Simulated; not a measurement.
Run report: W$_{4}$S$_{7}$ (charge +2), single-point calculation

The run: single-point calculation of W$_{4}$S$_{7}$ (defect cell, 11 atoms in the cell, total charge +2). Method and program: DFT LDA+D3(BJ), scalar-relativistic, plane waves, PAW, PAW set soft_1, no spin polarisation.

The structure derives from an entry of the Crystallography Open Database. Figures and captions count atoms from 1; the log counts them from 0 in places.

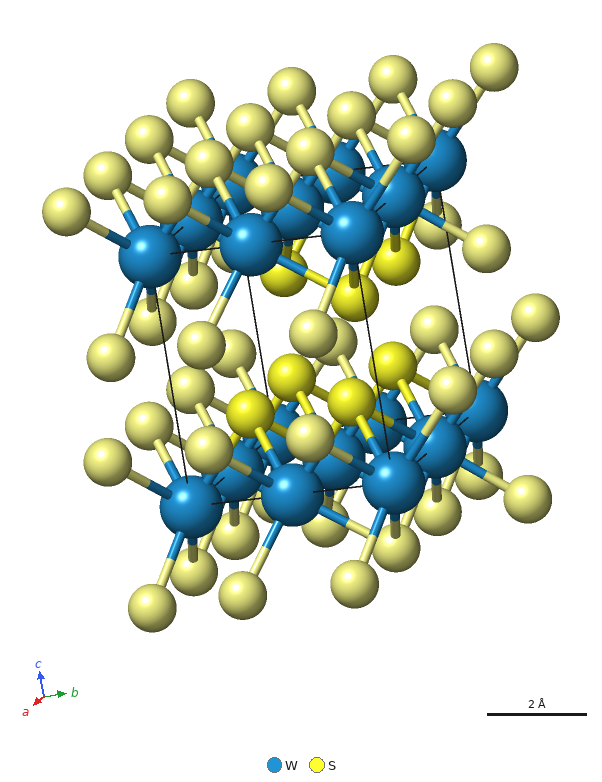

Fig. 1: The structure as given in the input (ball-and-stick view of the cell of the calculation, seen slightly off an axis; neighbours outside the cell are drawn fainter).

The input
```yaml
crystal:
  lattice:
    - [3.099543257, -5.3685664014, 0.0]
    - [6.199086514, 0.0, 0.0]
    - [3.099543257, -1.7895221338, 5.708267761]
  atoms:
    - { symbol: W, position: [0.5006136535, 0.0006136535, 0.9981590395] }
    - { symbol: W, position: [0.0006136535, 0.0006136535, 0.9981590395] }
    - { symbol: W, position: [0.5006136535, 0.5006136535, 0.9981590395] }
    - { symbol: W, position: [0.0006136535, 0.5006136535, 0.9981590395] }
    - { symbol: S, position: [0.7428304371, 0.2428304371, 0.2715086887] }
    - { symbol: S, position: [0.2428304371, 0.2428304371, 0.2715086887] }
    - { symbol: S, position: [0.7428304371, 0.7428304371, 0.2715086887] }
    - { symbol: S, position: [0.2428304371, 0.7428304371, 0.2715086887] }
    - { symbol: S, position: [0.3953530661, 0.3600615961, 0.7242322718] }
    - { symbol: S, position: [0.9252559094, 0.9252559094, 0.7242322718] }
    - { symbol: S, position: [0.4252559094, 0.9252559094, 0.7242322718] }
total_charge: 2
basis:
  ecutwfc: 420
kpoints:
  mp_grid: { grid: [6, 6, 6] }
hamiltonian:
  xc: lda
  pseudopotentials: { kind: paw, paw: { folder: soft_1 } }
  dispersion: d3bj
scf:
  occupations: { method: gaussian, width: 0.05 }
output:
  forces: true
  stress: true
  eigenvalues: true
  write_density: true
  write_potential: true
  elf: true
  volumetric_format: npy
```

Machine: 4 threads of Intel Xeon @ 2.50GHz (Skylake/Cascade Lake), 32 GiB of memory available, shared host.

Launch command:
```bash
dft run input.yaml --threads 4 --pin off --max-ram 8192MiB --backend cpu --events-out ev --progress --plain --runs-dir out
```

The program's output
```
Warning: [file] the record states the generating functional pbe (its physics header spells it `PBE`), which answers neither for hamiltonian.xc's functional nor for the lda family's — results may be inconsistent (PPs are generated against a specific XC)
Warning: [file] the record states the generating functional pbe (its physics header spells it `PBE`), which answers neither for hamiltonian.xc's functional nor for the lda family's — results may be inconsistent (PPs are generated against a specific XC)
Warning: the engine holds no damping parameters fitted to this dispersion correction and functional, so the run takes those fitted to pbe (hamiltonian.dispersion, under Limitations)
Engine: dft, x86_64-unknown-linux-gnu
Pseudopotentials: kind: paw
Pseudopotential: W, paw, valence charge 14, recommended cutoff 420 eV (normal), [file]
Pseudopotential: S, paw, valence charge 6, recommended cutoff 420 eV (normal), [file]
Functional definition: SPW92
  exchange = slater_x
  correlation = pw_c
Crystal: 11 atoms, lattice volume = 189.972 Å³
Basis set: ecut = 420 eV, 3745 PW (Γ)
Bands: 59, of which v1, the nominal top of the filled ones, is band 48 counted from 1 (47 counted from 0)
Symmetry: 1 space group operations
Space group: P1 (ITA 1), of the structure as read, at distance tolerance 5.7e-5 Å
k-points: 112 of 216 (time reversal used)
Non-local potential: W, projectors of the file, l = 0: 3, l = 1: 2, l = 2: 2, l = 3: 1
Non-local potential: S, projectors of the file, l = 0: 2, l = 1: 2, l = 2: 1
PAW form: soft (Blöchl's): semilocal exchange-correlation on the pseudo side does not see the compensation charge
PAW frozen core: W, regenerated for the run's functional, and the local potential with it (the file was generated under x = pbe(κ = 0.804, μ = 0.2195149727645171), c = pbe(β = 0.06672455060314922))
PAW frozen core: S, regenerated for the run's functional, and the local potential with it (the file was generated under x = pbe(κ = 0.804, μ = 0.2195149727645171), c = pbe(β = 0.06672455060314922))
PAW one-centre angular grid: W, 590 points (default); XC on 64 Gauss nodes
PAW one-centre angular grid: S, 110 points (default); XC on 64 Gauss nodes
Initial density: superposition of atomic densities (chi_scale 0.1, normalization cell, long waves kept (reshape's long-wave potential 0.02 eV rms))
Initial wavefunctions: pseudopotential atomic-orbital guess
Functional: x = slater, c = lda
SCF iter   1: F=—  HF=-46651.873431 eV  |F-HF|=—  |Δ(HF+E_count)|=         —  Δρ=7.48e-2  dr2=4.18e1  ethr=3.10e-3  ⟨swp⟩=7.8  Hψ=32133  notcnv=0
preconditioner: auto → LDOS  [metal: Δε(μ)=0.003 eV  Ē_g=7.669 eV  σ=0.050 eV  W_gap=0.04  n_scr=52 (ndim 8)  ℏωp=21.6 eV  f_vac=0.013  D(μ)=6.20/eV (n_scr^D=52)  β→1.0]
SCF iter   2: F=—  HF=-46649.441812 eV  |F-HF|=—  |Δ(HF+E_count)|=    2.43e0  Δρ=6.72e-2  dr2=2.63e1  ethr=3.10e-3  ⟨swp⟩=5.0  Hψ=20457  notcnv=0  defer=597
SCF iter   3: F=—  HF=-46644.233506 eV  |F-HF|=—  |Δ(HF+E_count)|=    5.21e0  Δρ=9.66e-3  dr2=3.13e-1  ethr=3.10e-3  ⟨swp⟩=5.0  Hψ=20165  notcnv=0  defer=545
SCF iter   4: F=—  HF=-46644.148607 eV  |F-HF|=—  |Δ(HF+E_count)|=   8.49e-2  Δρ=3.39e-3  dr2=4.97e-2  ethr=3.26e-4  ⟨swp⟩=4.0  Hψ=14082  notcnv=0  defer=515
SCF iter   5: F=—  HF=-46644.141269 eV  |F-HF|=—  |Δ(HF+E_count)|=   7.34e-3  Δρ=1.27e-3  dr2=7.23e-3  ethr=5.18e-5  ⟨swp⟩=2.0  Hψ=8698  notcnv=0  defer=515
SCF iter   6: F=—  HF=-46644.140423 eV  |F-HF|=—  |Δ(HF+E_count)|=   8.46e-4  Δρ=6.13e-4  dr2=1.88e-3  ethr=7.53e-6  ⟨swp⟩=2.0  Hψ=8833  notcnv=0  defer=515
SCF iter   7: F=—  HF=-46644.140132 eV  |F-HF|=—  |Δ(HF+E_count)|=   2.90e-4  Δρ=2.70e-4  dr2=3.47e-4  ethr=1.96e-6  ⟨swp⟩=2.0  Hψ=8570  notcnv=0  defer=515
SCF iter   8: F=—  HF=-46644.140079 eV  |F-HF|=—  |Δ(HF+E_count)|=   5.37e-5  Δρ=1.03e-4  dr2=3.94e-5  ethr=3.61e-7  ⟨swp⟩=2.0  Hψ=8724  notcnv=0  defer=515
SCF iter   9: F=—  HF=-46644.140091 eV  |F-HF|=—  |Δ(HF+E_count)|=   1.26e-5  Δρ=3.94e-5  dr2=6.82e-6  ethr=4.11e-8  ⟨swp⟩=2.0  Hψ=9787  notcnv=0  defer=515
SCF iter  10: F=—  HF=-46644.140090 eV  |F-HF|=—  |Δ(HF+E_count)|=   9.02e-7  Δρ=1.30e-5  dr2=6.06e-7  ethr=7.11e-9  ⟨swp⟩=2.2  Hψ=9858  notcnv=0  defer=515
SCF iter  11: F=-46644.140090 eV  HF=-46644.140090 eV  |F-HF|=6.66e-8  |Δ(HF+E_count)|=   5.07e-8  Δρ=5.40e-6  dr2=9.67e-8  ethr=1.04e-10  ⟨swp⟩=21.1  Hψ=60581  notcnv=0
SCF 1 converged in 11 iterations: F = -46644.140090 eV  dr2 = 9.67e-8
  greatest PAW one-centre occupation: 0.999 electrons in one spin orbital (limit 2), on the W atom at site 0 (counted from 0), in its partial waves of l = 0
```

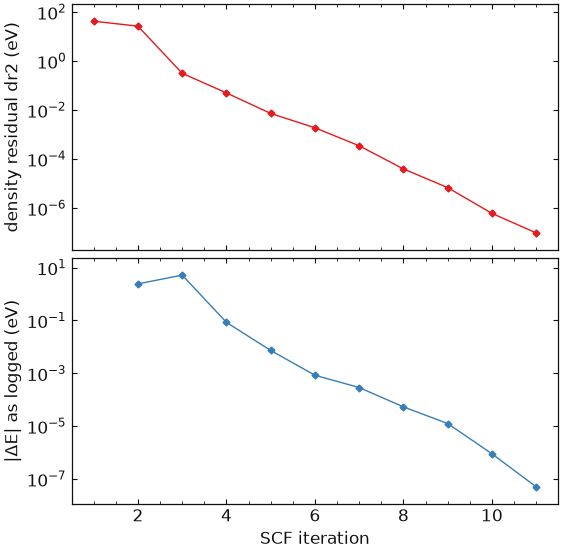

Fig. 2: Convergence of the self-consistent field: density residual dr2 and size of the energy change against the SCF iteration. The residual falls at every step.

```
SCF converged after 11 iterations
Free energy (F): -46644.140090 eV
Harris-Foulkes:  -46644.140090 eV  (|F-HF|=6.66e-8)
Internal energy: -46644.128967 eV  (E = F + TS)
E sigma→0 (E₀):  -46644.134529 eV
Entropy (-TS):   -0.011123 eV (-1.011 meV/atom)
Fermi energy:    11.455618 eV
--- Per-component energies (eV) ---
  E_band       = -749.932110
  E_kinetic    = 2403.110019
  E_local      = -6045.784957  (includes V_loc(G=0)·N_el)
  E_nonlocal   = 169.121756
  E_hartree    = 2472.077711
  E_xc         = -1661.643563
  E_vxc        = -1482.080767  (∫ρ·V_xc dr)
  E_paw        = -37333.702366  (= ΣΔE_a)
  E_vpaw       = -738.454264  (= ΣTr[D̂ρ^β])
  E_aug_tail   = 0.000594  (compensation charges beyond the density's cutoff)
  E_ewald      = -6644.586061
  E_disp       = -4.927481  (pairwise vdW)
  E_core_change = 2.205381  (= ΣΔE_core)
  E_smearing   = -0.011123  (= −TS)
  E_closure    = 0.000000  (closes the sum)
  E_deformation_potential = 37.378969  (in the stress; not in F)
  Σ components = -46644.140090   (vs F -46644.140090, Δ=0.00e0)
--- Forces (eV/Å), atoms counted from 1 ---
  atom   1  W     -2.10132923    -1.38322592     2.07971344
  atom   2  W      0.06266643     0.69474234     0.36991748
  atom   3  W     -0.53432312    -0.25447285    -0.13060479
  atom   4  W     -0.72541289     0.51384666     0.50850409
  atom   5  S      0.11867306     0.14271564    -0.58147990
  atom   6  S      0.55885875     0.34139663    -0.01686061
  atom   7  S      0.28896499    -0.80301358     0.35970633
  atom   8  S     -0.66997870     0.09376991    -0.01289612
  atom   9  S      4.28558527     1.26877744    -2.38968022
  atom  10  S      0.09877615    -0.34245067    -0.17610705
  atom  11  S     -1.38249617    -0.27210356    -0.01022598
  max |Σ_I F_I| component: 1.80e-5 eV/Å
--- Stress (GPa, compression-positive) ---
       -0.720850       2.247400      -3.181952
        2.247400      -0.829729      -1.305301
       -3.181952      -1.305301       1.806247
  P = ⅓ Tr σ = 0.0852 GPa (0.852 kbar)
--- Band table (eV; the first three rows and the last of 112) ---
  k-point 0: bands = ["-62.5222", "-62.4855", "-62.3867", "-62.2970", "-26.9817", "-26.9410", "-26.8372", "-26.7364", "-26.6866", "-26.6759", "-26.6511", "-26.5931", "-26.5482", "-26.4887", "-26.4716", "-26.4229", "-3.5873", "-1.4924", "-1.0887", "-1.0013", "-0.9793", "-0.9388", "-0.8374", "4.2246", "4.8105", "5.1083", "5.5246", "5.7075", "6.1774", "6.3651", "7.2517", "7.5218", "7.5907", "8.2106", "8.4139", "8.5594", "8.7188", "8.9465", "9.1954", "9.3290", "9.7380", "9.7674", "10.1100", "10.3731", "10.7970", "10.9648", "11.0738", "11.4592", "12.0169", "12.8614", "13.0810", "14.4146", "14.5895", "14.6930", "14.7825", "14.9081", "14.9266", "15.1882", "15.2155"]
  k-point 1: bands = ["-62.5222", "-62.4855", "-62.3867", "-62.2970", "-26.9817", "-26.9410", "-26.8372", "-26.7365", "-26.6866", "-26.6759", "-26.6511", "-26.5931", "-26.5482", "-26.4887", "-26.4716", "-26.4229", "-3.5008", "-1.6380", "-1.1439", "-1.0864", "-0.9477", "-0.9269", "-0.7576", "4.3931", "4.8738", "5.0244", "5.3444", "5.8223", "6.2835", "6.4868", "7.1945", "7.4156", "7.4922", "8.1907", "8.3648", "8.5169", "8.8580", "9.0223", "9.2321", "9.4150", "9.5345", "9.8188", "10.1774", "10.3826", "10.5591", "10.9570", "11.0900", "11.6413", "12.0903", "12.9071", "13.1153", "14.3960", "14.5986", "14.7050", "14.7766", "14.8827", "14.9005", "15.1640", "15.2493"]
  k-point 2: bands = ["-62.5222", "-62.4855", "-62.3867", "-62.2970", "-26.9817", "-26.9410", "-26.8372", "-26.7365", "-26.6866", "-26.6759", "-26.6511", "-26.5931", "-26.5482", "-26.4887", "-26.4716", "-26.4229", "-3.2742", "-2.0044", "-1.2022", "-1.1423", "-0.9536", "-0.9134", "-0.6480", "4.5984", "4.8388", "5.0431", "5.2552", "6.1317", "6.4747", "6.6267", "7.0407", "7.2541", "7.2889", "8.0958", "8.2916", "8.4527", "8.8674", "9.0405", "9.1537", "9.4206", "9.8203", "9.9147", "10.2028", "10.4094", "10.4392", "10.8392", "11.0843", "11.7885", "12.2360", "13.0136", "13.1850", "14.3521", "14.6191", "14.7381", "14.7731", "14.8545", "14.8965", "15.1080", "15.1629"]
  k-point 111: bands = ["-62.5216", "-62.4851", "-62.3874", "-62.2973", "-26.8835", "-26.8717", "-26.7779", "-26.7182", "-26.7116", "-26.6716", "-26.6628", "-26.6070", "-26.5851", "-26.5329", "-26.5206", "-26.5064", "-2.8246", "-2.2748", "-1.4355", "-1.0556", "-0.9849", "-0.9690", "-0.7500", "5.0579", "5.7109", "5.7816", "5.9316", "6.0985", "6.5580", "7.0436", "7.1113", "7.2592", "7.4569", "7.5654", "7.8429", "7.9103", "8.2149", "8.4291", "8.8761", "9.2084", "9.2749", "9.7815", "10.1628", "10.2357", "10.5003", "10.6099", "10.9516", "11.1343", "11.2825", "12.4913", "13.0342", "13.7735", "13.9308", "14.3891", "14.6489", "14.7157", "14.8979", "15.1027", "15.3383"]
```

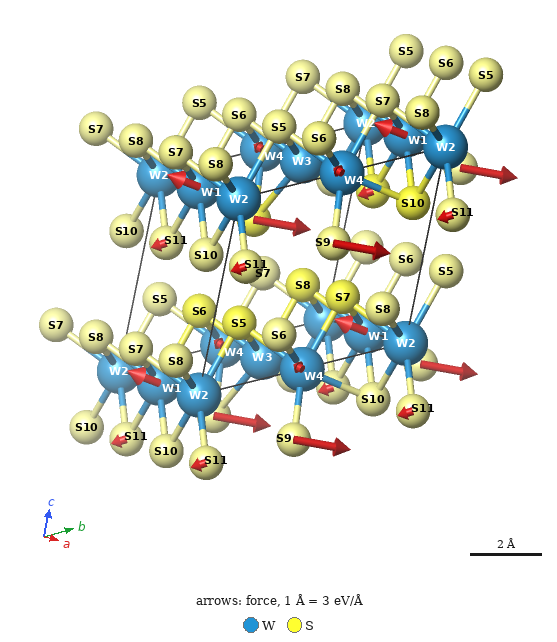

Fig. 3: Forces on the atoms as red arrows (ball-and-stick view of the cell of the calculation, seen at an oblique angle; neighbours outside the cell are drawn fainter; atoms are numbered from 1 in the order of the input). The largest act on S9 (5.07 eV/Å); W1 (3.26 eV/Å). The geometry is not a stationary point of this energy.

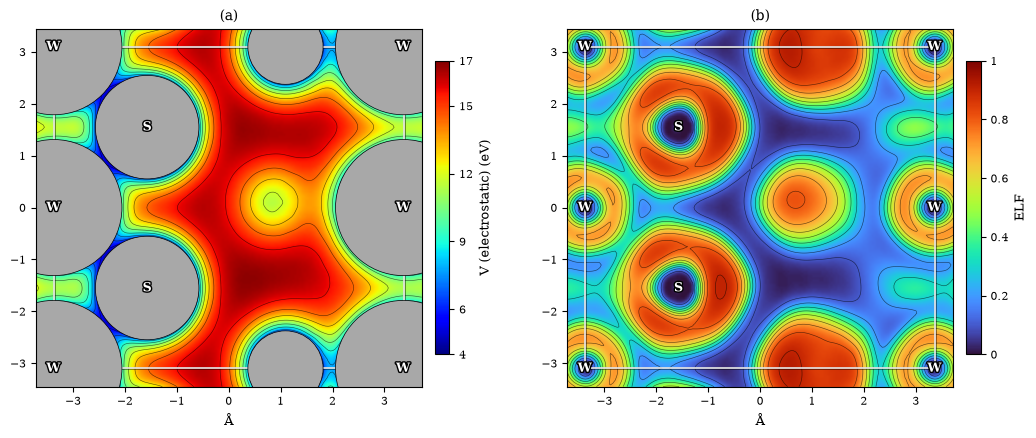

Fig. 4: (a) electrostatic potential energy of an electron; (b) ELF on the (110) plane of the calculation cell. Grey discs, where drawn, cover atomic cores. Atoms in the plane: W and S. W–S (2.37 Å): the ELF is about 0.50 at the midpoint. The strong features right at W lie inside the PAW spheres (semicore, d or f shells) and say nothing about bonding. Outside the cores the potential energy rises away from the atoms and is highest about 1.9 Å from the nearest atoms; outside the discs it spans about 13 eV, and its zero is arbitrary. In a PAW calculation such maps are meaningful between the atoms, not at the nuclei.

Results in brief

| quantity | value |
| --- | --- |
| outcome | converged |
| electrons treated | 96 |
| free energy | −46644.1401 eV |
| Fermi energy | 11.456 eV |
| gap on the k-point mesh | none (metallic) |
| pressure | 0.09 GPa |
| largest force (length of the vector) | 5.068 eV/Å |
| wall time | 37 s (CPU time 2.4 min) |
| peak memory | 1.2 GiB |

Remarks

Notes on the run: the PAW datasets were made with another functional; the dispersion correction has no parameters fitted for this combination and takes those fitted for PBE. Spin–orbit coupling is left out, which matters for W.
